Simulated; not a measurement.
## The substitutional impurity Se_F in MgF2 (P4_2/mnm) at charge +1

How does the lattice of MgF2 (P4_2/mnm) respond to Se_F at charge +1, and which states lie at the filling edge? The model is a cell of 72 host atoms with 1 F taken out and 1 Se put in.

Main program and level: unnamed code; plane-wave PAW DFT, PBEsol; relaxation and single points of a defect supercell at fixed charge in a uniform background.

### 1. Set-up

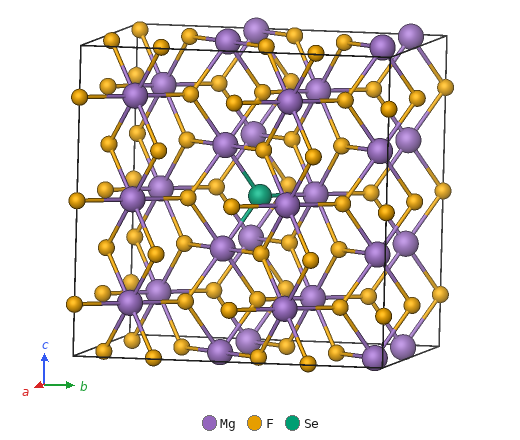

The starting structure, seen slightly off an axis (magnesium purple, fluorine orange, selenium teal). Bonds to atoms that aren't drawn are left out. Some periodic images of atoms are drawn too.

The cell holds 72 atoms: 24 Mg, 47 F and 1 Se. Cell: a = 9.279 Å, b = 9.279 Å, c = 9.191 Å, α = 90.0°, β = 90.0°, γ = 90.0°. It derives from MgF2 (space group P4_2/mnm). Nearest the centre at fractional (0.402, 0.598, 0.500): Se28 at 0.00 Å, Mg25 at 1.99 Å, Mg62 at 2.00 Å, Mg68 at 2.00 Å, F48 at 2.58 Å, F29 at 2.82 Å, F15 at 2.82 Å, F35 at 2.82 Å. The cell carries charge +1.

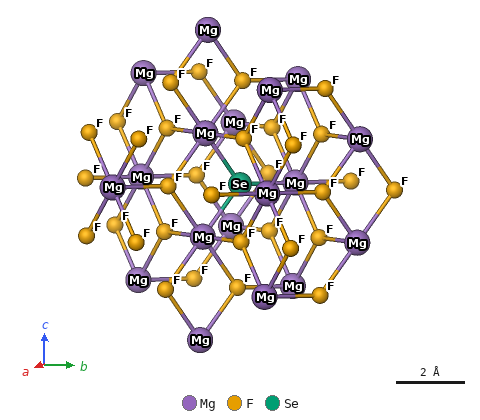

The atoms within 5 Å of the centre.

Coordinates:

```xyz
72
Lattice="9.2787 0.0000 0.0000 0.0000 9.2787 0.0000 0.0000 0.0000 9.1909" Properties=species:S:1:pos:R:3 pbc="T T T"
Mg    2.3197    2.3197    1.5318
Mg    0.0000    0.0000    0.0000
F     3.2315    3.2315    0.0000
F     3.7276    0.9118    1.5318
F     1.4079    1.4079    0.0000
F     0.9118    3.7276    1.5318
Mg    2.3197    2.3197    4.5955
Mg    0.0000    0.0000    3.0636
F     3.2315    3.2315    3.0636
F     3.7276    0.9118    4.5955
F     1.4079    1.4079    3.0636
F     0.9118    3.7276    4.5955
Mg    2.3197    2.3197    7.6591
Mg    0.0000    0.0000    6.1273
F     3.2315    3.2315    6.1273
F     3.7276    0.9118    7.6591
F     1.4079    1.4079    6.1273
F     0.9118    3.7276    7.6591
Mg    2.3197    6.9591    1.5318
Mg    0.0000    4.6394    0.0000
F     3.2315    7.8709    0.0000
F     3.7276    5.5512    1.5318
F     1.4079    6.0472    0.0000
F     0.9118    8.3669    1.5318
Mg    2.3197    6.9591    4.5955
Mg    0.0000    4.6394    3.0636
F     3.2315    7.8709    3.0636
Se    3.7276    5.5512    4.5955
F     1.4079    6.0472    3.0636
F     0.9118    8.3669    4.5955
Mg    2.3197    6.9591    7.6591
Mg    0.0000    4.6394    6.1273
F     3.2315    7.8709    6.1273
F     3.7276    5.5512    7.6591
F     1.4079    6.0472    6.1273
F     0.9118    8.3669    7.6591
Mg    6.9591    2.3197    1.5318
Mg    4.6394    0.0000    0.0000
F     7.8709    3.2315    0.0000
F     8.3669    0.9118    1.5318
F     6.0472    1.4079    0.0000
F     5.5512    3.7276    1.5318
Mg    6.9591    2.3197    4.5955
Mg    4.6394    0.0000    3.0636
F     7.8709    3.2315    3.0636
F     8.3669    0.9118    4.5955
F     6.0472    1.4079    3.0636
F     5.5512    3.7276    4.5955
Mg    6.9591    2.3197    7.6591
Mg    4.6394    0.0000    6.1273
F     7.8709    3.2315    6.1273
F     8.3669    0.9118    7.6591
F     6.0472    1.4079    6.1273
F     5.5512    3.7276    7.6591
Mg    6.9591    6.9591    1.5318
Mg    4.6394    4.6394    0.0000
F     7.8709    7.8709    0.0000
F     8.3669    5.5512    1.5318
F     6.0472    6.0472    0.0000
F     5.5512    8.3669    1.5318
Mg    6.9591    6.9591    4.5955
Mg    4.6394    4.6394    3.0636
F     7.8709    7.8709    3.0636
F     8.3669    5.5512    4.5955
F     6.0472    6.0472    3.0636
F     5.5512    8.3669    4.5955
Mg    6.9591    6.9591    7.6591
Mg    4.6394    4.6394    6.1273
F     7.8709    7.8709    6.1273
F     8.3669    5.5512    7.6591
F     6.0472    6.0472    6.1273
F     5.5512    8.3669    7.6591
```

Screening for the image-charge correction: ε∞ = (2.03, 2.03, 2.06), ε0 = (5.73, 5.73, 4.84), from a response run on this crystal (DFPT, PBEsol) at that run's own cell.

The cell's shortest repeat is 9.2 Å.

### 2. Geometry, PBEsol

Each atom starts 0.05 Å or so off its site in a random direction: a symmetric start keeps its symmetry, and would miss off-centre moves and Jahn–Teller distortions. Forces are taken at one point at (¼, ¼, ¼). The cell holds 1 electron fewer than the neutral one, with a uniform background that keeps it neutral on the whole.

A first try with fixed occupations did not converge (112 cycles in all, 2.1 min). This run has a Fermi–Dirac width of 0.01 eV.

qp1.relax_smeared/input.yaml

```yaml
crystal:
  lattice:
    - [4.63936861, 0.0, 0.0]
    - [0.0, 4.63936861, 0.0]
    - [0.0, 0.0, 3.06364118]
  atoms:
    - { symbol: Mg, position: [0.5, 0.5, 0.5] }
    - { symbol: Mg, position: [0.0, 0.0, 0.0] }
    - { symbol: F, position: [0.69653738, 0.69653738, 0.0] }
    - { symbol: F, position: [0.80346262, 0.19653738, 0.5] }
    - { symbol: F, position: [0.30346262, 0.30346262, 0.0] }
    - { symbol: F, position: [0.19653738, 0.80346262, 0.5] }
  supercell: [2, 2, 3]
  defects: [{ substitution: { at: 27, symbol: Se } }]
total_charge: 1
basis:
  ecutwfc: 420
  xc_grid: 2
hamiltonian:
  xc: pbesol
  pseudopotentials: { kind: paw, paw: { folder: soft_1 }, xc_functional: pbe }
kpoints:
  mp_grid: { grid: [1, 1, 1], shift: [0.25, 0.25, 0.25] }
scf:
  occupations: { method: fermi_dirac, width: 0.01 }
  max_iter: 60
output:
  forces: true
  charged_corrections: { epsilon: [2.03, 2.03, 2.06], static_epsilon: [5.73, 5.73, 4.84] }
relax:
  f_tol: 0.02
  max_steps: 80
  random_displacement: { amplitude: 0.05, seed: 7167 }
checkpoint:
  write: "../qp1.relax_smeared.run"
  compress: false
  write_wavefunctions: true
  write_every: 100000
```

Command:

```console
$ dft run input.yaml --threads 4 --pin off --max-ram 15073MiB --backend cpu --events-out ev --progress --plain --runs-dir out
```

Numbers of over 12 decimals in the logs are rounded to 6 here.

The program printed:

```text
[... repeated set-up lines and file paths are left out, and long positions are rounded to six places ...]
Engine: dft, aarch64-unknown-linux-gnu
Pseudopotentials: kind: paw
Pseudopotential: Mg, paw, valence charge 10, recommended cutoff 420 eV (normal), soft_1/Mg.paw
Pseudopotential: F, paw, valence charge 7, recommended cutoff 420 eV (normal), soft_1/F.paw
Pseudopotential: Se, paw, valence charge 16, recommended cutoff 420 eV (normal), soft_1/Se.paw
Functional definition: PBEsol
  exchange = pbesol_x
  correlation = pbesol_c
Crystal: 72 atoms, lattice volume = 791.292 Å³
Basis set: ecut = 420 eV, 15483 PW (Γ), exchange–correlation on 128×128×128 points (8 copies of the dense FFT grid, shifted against one another)
Bands: 364, of which v1, the nominal top of the filled ones, is band 292 counted from 1 (291 counted from 0)
Symmetry: 1 space group operations
k-points: 1
Non-local potential: Mg, projectors of the file, l = 0: 3, l = 1: 2, l = 2: 1
Non-local potential: F, projectors of the file, l = 0: 2, l = 1: 2, l = 2: 1
Non-local potential: Se, projectors of the file, l = 0: 2, l = 1: 2, l = 2: 3, l = 3: 1
PAW form: soft (Blöchl's): semilocal exchange-correlation on the pseudo side does not see the compensation charge
PAW frozen core: Mg, regenerated for the run's functional, and the local potential with it (the file was generated under x = pbe(κ = 0.804, μ = 0.219515), c = pbe(β = 0.066725))
PAW frozen core: F, regenerated for the run's functional, and the local potential with it (the file was generated under x = pbe(κ = 0.804, μ = 0.219515), c = pbe(β = 0.066725))
PAW frozen core: Se, regenerated for the run's functional, and the local potential with it (the file was generated under x = pbe(κ = 0.804, μ = 0.219515), c = pbe(β = 0.066725))
PAW one-centre angular grid: Mg, 110 points (default); XC on 64 Gauss nodes
PAW one-centre angular grid: F, 110 points (default); XC on 64 Gauss nodes
PAW one-centre angular grid: Se, 590 points (default); XC on 64 Gauss nodes
Initial density: superposition of atomic densities (chi_scale 0.1, normalization cell, long waves kept (reshape's long-wave potential 0.79 eV rms))
Initial wavefunctions: pseudopotential atomic-orbital guess
Functional: x = pbesol(κ = 0.804, μ = 0.123457), c = pbesol(β = 0.046)
SCF iter   1: F=—  HF=-89089.141077 eV  |F-HF|=—  |Δ(HF+E_count)|=         —  Δρ=1.28e-1  dr2=1.28e2  ethr=3.10e-3  ⟨swp⟩=7.0  Hψ=1549  notcnv=0  defer=20
preconditioner: auto → Resta (q_TF=auto, 2.594 Å⁻¹)  ε∞=3.1  [insulator: Δε(μ)=0.210 eV  Ē_g=17.861 eV  σ=0.010 eV  W_gap=1.00  n_scr=250 (ndim 8)  ℏωp=25.8 eV  f_vac=0.004  D(μ)=0.01/eV (n_scr^D=0)  ε∞_Penn≈3.1]
SCF iter   2: F=—  HF=-89054.577367 eV  |F-HF|=—  |Δ(HF+E_count)|=    3.46e1  Δρ=5.15e-2  dr2=2.14e1  ethr=3.10e-3  ⟨swp⟩=3.0  Hψ=697  notcnv=0  defer=67
SCF iter   3: F=—  HF=-89048.979988 eV  |F-HF|=—  |Δ(HF+E_count)|=    5.60e0  Δρ=1.83e-2  dr2=3.23e0  ethr=3.10e-3  ⟨swp⟩=2.0  Hψ=692  notcnv=0  defer=67
SCF iter   4: F=—  HF=-89048.144166 eV  |F-HF|=—  |Δ(HF+E_count)|=   8.36e-1  Δρ=8.43e-3  dr2=4.81e-1  ethr=5.54e-4  ⟨swp⟩=3.0  Hψ=693  notcnv=0  defer=67
SCF iter   5: F=—  HF=-89048.118865 eV  |F-HF|=—  |Δ(HF+E_count)|=   2.53e-2  Δρ=1.25e-2  dr2=1.10e0  ethr=8.24e-5  ⟨swp⟩=3.0  Hψ=573  notcnv=0  defer=67
SCF iter   6: F=—  HF=-89048.064605 eV  |F-HF|=—  |Δ(HF+E_count)|=   5.43e-2  Δρ=4.49e-3  dr2=1.61e-1  ethr=8.24e-5  ⟨swp⟩=3.0  Hψ=448  notcnv=0  defer=67
SCF iter   7: F=—  HF=-89048.062161 eV  |F-HF|=—  |Δ(HF+E_count)|=   2.44e-3  Δρ=1.92e-3  dr2=3.12e-2  ethr=2.76e-5  ⟨swp⟩=3.0  Hψ=449  notcnv=0  defer=67
SCF iter   8: F=—  HF=-89048.059247 eV  |F-HF|=—  |Δ(HF+E_count)|=   2.91e-3  Δρ=1.31e-3  dr2=1.40e-2  ethr=5.35e-6  ⟨swp⟩=2.0  Hψ=426  notcnv=0  defer=67
SCF iter   9: F=—  HF=-89048.058043 eV  |F-HF|=—  |Δ(HF+E_count)|=   1.20e-3  Δρ=1.29e-3  dr2=1.27e-2  ethr=2.40e-6  ⟨swp⟩=3.0  Hψ=449  notcnv=0  defer=67
SCF iter  10: F=—  HF=-89048.057242 eV  |F-HF|=—  |Δ(HF+E_count)|=   8.01e-4  Δρ=4.71e-4  dr2=1.48e-3  ethr=2.18e-6  ⟨swp⟩=3.0  Hψ=447  notcnv=0  defer=67
SCF iter  11: F=—  HF=-89048.058729 eV  |F-HF|=—  |Δ(HF+E_count)|=   1.49e-3  Δρ=2.79e-4  dr2=5.88e-4  ethr=2.53e-7  ⟨swp⟩=2.0  Hψ=563  notcnv=0  defer=67
SCF iter  12: F=—  HF=-89048.058700 eV  |F-HF|=—  |Δ(HF+E_count)|=   2.90e-5  Δρ=6.79e-5  dr2=3.95e-5  ethr=1.01e-7  ⟨swp⟩=2.0  Hψ=441  notcnv=0  defer=67
SCF iter  13: F=-89048.058696 eV  HF=-89048.058697 eV  |F-HF|=1.17e-6  |Δ(HF+E_count)|=   3.44e-6  Δρ=1.24e-5  dr2=1.60e-6  ethr=1.71e-9  ⟨swp⟩=3.0  Hψ=959  notcnv=0
SCF 1 converged in 13 iterations: F = -89048.058696 eV  dr2 = 1.60e-6
  greatest PAW one-centre occupation: 1.001 electrons in one spin orbital (limit 2), on the Mg atom at site 67 (counted from 0), in its partial waves of l = 1
relax step   1: F+E_penalty+E_count = -89048.05869569 eV  Δ(F+E_penalty+E_count) = +0.000e0 eV  max|allowed force component| = 8.535e0 eV/Å  Δτ_max = 0.0000 Å  (13 SCF iters, dr2 threshold 1.00e-5 eV, accepted)
[... the SCF cycles and remarks between the steps are left out from here to the last step ...]
relax step   2: F+E_penalty+E_count = -89051.93492402 eV  Δ(F+E_penalty+E_count) = -3.876e0 eV  max|allowed force component| = 3.129e0 eV/Å  Δτ_max = 0.1948 Å  (11 SCF iters, dr2 threshold 1.00e-4 eV, accepted)
relax step   3: F+E_penalty+E_count = -89053.51561757 eV  Δ(F+E_penalty+E_count) = -1.581e0 eV  max|allowed force component| = 8.333e-1 eV/Å  Δτ_max = 0.1887 Å  (11 SCF iters, dr2 threshold 1.00e-4 eV, accepted)
relax step   4: F+E_penalty+E_count = -89053.73731594 eV  Δ(F+E_penalty+E_count) = -2.217e-1 eV  max|allowed force component| = 5.743e-1 eV/Å  Δτ_max = 0.2000 Å  (14 SCF iters, dr2 threshold 4.92e-5 eV, accepted)
relax step   5: F+E_penalty+E_count = -89053.87840277 eV  Δ(F+E_penalty+E_count) = -1.411e-1 eV  max|allowed force component| = 2.084e-1 eV/Å  Δτ_max = 0.1333 Å  (16 SCF iters, dr2 threshold 2.34e-5 eV, accepted)
relax step   6: F+E_penalty+E_count = -89053.90246768 eV  Δ(F+E_penalty+E_count) = -2.406e-2 eV  max|allowed force component| = 1.118e-1 eV/Å  Δτ_max = 0.0611 Å  (13 SCF iters, dr2 threshold 5.72e-6 eV, accepted)
relax step   7: F+E_penalty+E_count = -89053.94044620 eV  Δ(F+E_penalty+E_count) = -3.798e-2 eV  max|allowed force component| = 2.542e-1 eV/Å  Δτ_max = 0.1582 Å  (10 SCF iters, dr2 threshold 1.65e-6 eV, accepted)
relax step   8: F+E_penalty+E_count = -89053.93678032 eV  Δ(F+E_penalty+E_count) = +3.666e-3 eV  max|allowed force component| = 6.339e-1 eV/Å  Δτ_max = 0.1789 Å  (7 SCF iters, dr2 threshold 1.86e-5 eV, rejected (line search))
relax step   9: F+E_penalty+E_count = -89054.02401234 eV  Δ(F+E_penalty+E_count) = -8.357e-2 eV  max|allowed force component| = 3.067e-1 eV/Å  Δτ_max = 0.0863 Å  (10 SCF iters, accepted)
relax step  10: F+E_penalty+E_count = -89054.12236773 eV  Δ(F+E_penalty+E_count) = -9.836e-2 eV  max|allowed force component| = 3.910e-1 eV/Å  Δτ_max = 0.0970 Å  (6 SCF iters, dr2 threshold 9.41e-5 eV, accepted)
relax step  11: F+E_penalty+E_count = -89054.23500786 eV  Δ(F+E_penalty+E_count) = -1.126e-1 eV  max|allowed force component| = 2.883e-1 eV/Å  Δτ_max = 0.1456 Å  (6 SCF iters, dr2 threshold 1.00e-4 eV, accepted)
relax step  12: F+E_penalty+E_count = -89054.25023830 eV  Δ(F+E_penalty+E_count) = -1.523e-2 eV  max|allowed force component| = 1.308e0 eV/Å  Δτ_max = 0.1931 Å  (6 SCF iters, dr2 threshold 4.52e-5 eV, accepted)
relax step  13: F+E_penalty+E_count = -89054.11017164 eV  Δ(F+E_penalty+E_count) = +1.401e-1 eV  max|allowed force component| = 1.076e0 eV/Å  Δτ_max = 0.2000 Å  (7 SCF iters, dr2 threshold 1.00e-4 eV, rejected (line search))
relax step  14: F+E_penalty+E_count = -89054.34645627 eV  Δ(F+E_penalty+E_count) = -9.622e-2 eV  max|allowed force component| = 4.960e-1 eV/Å  Δτ_max = 0.1000 Å  (9 SCF iters, accepted)
relax step  15: F+E_penalty+E_count = -89054.35210587 eV  Δ(F+E_penalty+E_count) = -5.650e-3 eV  max|allowed force component| = 1.506e-1 eV/Å  Δτ_max = 0.1000 Å  (5 SCF iters, dr2 threshold 3.54e-5 eV, accepted)
relax step  16: F+E_penalty+E_count = -89054.34890866 eV  Δ(F+E_penalty+E_count) = +3.197e-3 eV  max|allowed force component| = 1.650e-1 eV/Å  Δτ_max = 0.1500 Å  (8 SCF iters, dr2 threshold 2.09e-6 eV, rejected (line search))
relax step  17: F+E_penalty+E_count = -89054.37488162 eV  Δ(F+E_penalty+E_count) = -2.278e-2 eV  max|allowed force component| = 4.708e-2 eV/Å  Δτ_max = 0.0691 Å  (9 SCF iters, accepted)
relax step  18: F+E_penalty+E_count = -89054.37511181 eV  Δ(F+E_penalty+E_count) = -2.302e-4 eV  max|allowed force component| = 8.361e-2 eV/Å  Δτ_max = 0.0153 Å  (7 SCF iters, accepted)
relax step  19: F+E_penalty+E_count = -89054.37577323 eV  Δ(F+E_penalty+E_count) = -6.614e-4 eV  max|allowed force component| = 1.077e-2 eV/Å  Δτ_max = 0.0076 Å  (5 SCF iters, dr2 threshold 6.83e-7 eV, accepted)
iter 1 solved again at ethr=3.67e-11 eV; its pass at ethr=3.10e-3 eV (dr2=2.14e-7 eV) is discarded
SCF iter   1: F=—  HF=-89054.375922 eV  |F-HF|=—  |Δ(HF+E_count)|=         —  Δρ=7.46e-6  dr2=2.16e-7  ethr=3.67e-11  ⟨swp⟩=1.0  Hψ=1011  notcnv=0  defer=67
SCF iter   2: F=—  HF=-89054.375773 eV  |F-HF|=—  |Δ(HF+E_count)|=   1.49e-4  Δρ=3.11e-6  dr2=4.74e-8  ethr=1.71e-11  ⟨swp⟩=3.0  Hψ=1321  notcnv=0
SCF iter   3: F=-89054.375773 eV  HF=-89054.375773 eV  |F-HF|=7.90e-9  |Δ(HF+E_count)|=   1.99e-8  Δρ=1.64e-6  dr2=1.48e-8  ethr=8.11e-12  ⟨swp⟩=2.0  Hψ=1025  notcnv=0
SCF 20 converged in 3 iterations: F = -89054.375773 eV  dr2 = 1.48e-8
relax step  20: F+E_penalty+E_count = -89054.37577330 eV  Δ(F+E_penalty+E_count) = -6.972e-8 eV  max|allowed force component| = 1.089e-2 eV/Å  Δτ_max = 0.0000 Å  (3 SCF iters, accepted)
NSCF: frozen V_eff on 1 k-points
the band table was solved once a step of the walk had ended and its energy, with any forces and stress, was formed, with the checks that follow a solve (1283 applications of the Hamiltonian). They found nothing against the state; [...]
SCF converged after 3 iterations
Free energy (F): -89054.375773 eV
Harris-Foulkes:  -89054.375773 eV  (|F-HF|=7.90e-9)
Internal energy: -89054.375773 eV  (E = F + TS)
E sigma→0 (E₀):  -89054.375773 eV
Fermi energy:    5.678407 eV
--- Per-component energies (eV) ---
  E_band       = -10121.328478
  E_kinetic    = 11161.395040
  E_local      = -68002.089125  (includes V_loc(G=0)·N_el)
  E_nonlocal   = 8446.524014
  E_hartree    = 24223.284371
  E_xc         = -4312.180162
  E_vxc        = -5551.086714  (∫ρ·V_xc dr)
  E_paw        = -18359.551285  (= ΣΔE_a)
  E_vpaw       = -4622.671470  (= ΣTr[D̂ρ^β])
  E_aug_tail   = 0.028563  (compensation charges beyond the density's cutoff)
  E_ewald      = -42216.203141
  E_core_change = 4.415953  (= ΣΔE_core)
  E_smearing   = -0.000000  (= −TS)
  E_closure    = -0.000000  (closes the sum)
  E_deformation_potential = 13.125170  (in the stress; not in F)
  Σ components = -89054.375773   (vs F -89054.375773, Δ=0.00e0)
--- Forces (eV/Å), atoms counted from 1 ---
  atom   1  Mg    -0.00287471    -0.00172114    -0.00138638
  atom   2  Mg    -0.00072403    -0.00015645    -0.00046349
  [... 12 atoms left out ...]
  atom  15  F     -0.00139421    -0.00291880     0.00227123
  [... 9 atoms left out ...]
  atom  25  Mg    -0.00181910     0.00735243    -0.00175895
  [... 2 atoms left out ...]
  atom  28  Se    -0.00894635     0.01088546     0.00290919
  atom  29  F      0.00336972     0.00165002     0.00251394
  [... 3 atoms left out ...]
  atom  33  F     -0.00034767    -0.00083562    -0.00113378
  [... 1 atom left out ...]
  atom  35  F      0.00118682     0.00090104    -0.00125645
  [... 12 atoms left out ...]
  atom  48  F      0.00128870    -0.00094496    -0.00106888
  [... 13 atoms left out ...]
  atom  62  Mg     0.00761085     0.00060280    -0.00612899
  [... 5 atoms left out ...]
  atom  68  Mg     0.00573827    -0.00288386     0.00707208
  [... 2 atoms left out ...]
  atom  71  F     -0.00056269     0.00137037     0.00102316
  [... 1 atom left out ...]
  max |Σ_I F_I| component: 2.22e-5 eV/Å
--- Charged-cell corrections in eV (Makov–Payne, q = +1.000 e, ε = [5.730, 5.730, 4.840]) ---
  F (periodic)     = -89054.375773  (uncorrected; the corrections below are reported, never added to it)
  E_corr1          = +0.406973  (monopole, q²α_M/2ε̄L, of the cell on which ε is isotropic)
  F Makov-Payne    = -89053.968801  (F + E_corr1; no measured alignment; for a localised charge, not one spread in a band: unchecked)
  no potential alignment in this run, which stands beside a crystal: run the host's input off dft write-host-input, and read the two finished runs by dft place-levels (neither reads a slab, a wire or a sheet, whose cell leaves a vacuum)
--- Band table (eV) ---
  k-point 0: bands = ["-68.3302", "-68.3167", "-68.2052", "-68.0287", [... 356 left out ...] "18.0189", "18.0563", "18.0705", "18.1108"]
--- Relaxed structure (20 steps of the walk, 17 accepted, 0 SCFs on fresh bases) ---
  F+E_penalty+E_count = -89054.37577330 eV   max|allowed force component| = 1.089e-2 eV/Å
  atoms:
    - { symbol: Mg, position: [0.242790, 0.246150, 0.156171] }
    - { symbol: Mg, position: [0.005368, -0.004664, -0.003635] }
    [... 12 atoms left out ...]
    - { symbol: F, position: [0.365893, 0.327854, 0.675357] }
    [... 9 atoms left out ...]
    - { symbol: Mg, position: [0.200594, 0.772521, 0.488190] }
    [... 2 atoms left out ...]
    - { symbol: Se, position: [0.373519, 0.583257, 0.500927] }
    - { symbol: F, position: [0.126354, 0.665645, 0.320116] }
    [... 3 atoms left out ...]
    - { symbol: F, position: [0.352497, 0.823914, 0.644274] }
    [... 1 atom left out ...]
    - { symbol: F, position: [0.121619, 0.673240, 0.667317] }
    [... 12 atoms left out ...]
    - { symbol: F, position: [0.613217, 0.398024, 0.495229] }
    [... 13 atoms left out ...]
    - { symbol: Mg, position: [0.547319, 0.501408, 0.317487] }
    [... 5 atoms left out ...]
    - { symbol: Mg, position: [0.529137, 0.473161, 0.682911] }
    [... 2 atoms left out ...]
    - { symbol: F, position: [0.656102, 0.646548, 0.664760] }
    [... 1 atom left out ...]
```

Run time: 5.4 min. Hardware: 4 threads of Arm Neoverse V1, shared host; peak memory 1.9 GiB; 20 min of CPU time.

[end of part 1 of 2]

[Logs are printed without paths, hosts, clocks, repeated set-up lines and the standing remarks that a program may print on its own settings, such as how far it seeks lower states.]

[Hosts, paths, dates, database ids (printed as entryN), source tags and the programs' standing remarks are cut or masked in the printed files.]

[A defect's name tells the site on which it was built; relaxed atoms can leave that site.]

[For some hosts the program warned that the k-mesh of the response run may be too coarse for force constants and the static dielectric constant; such warnings are not shown here.]
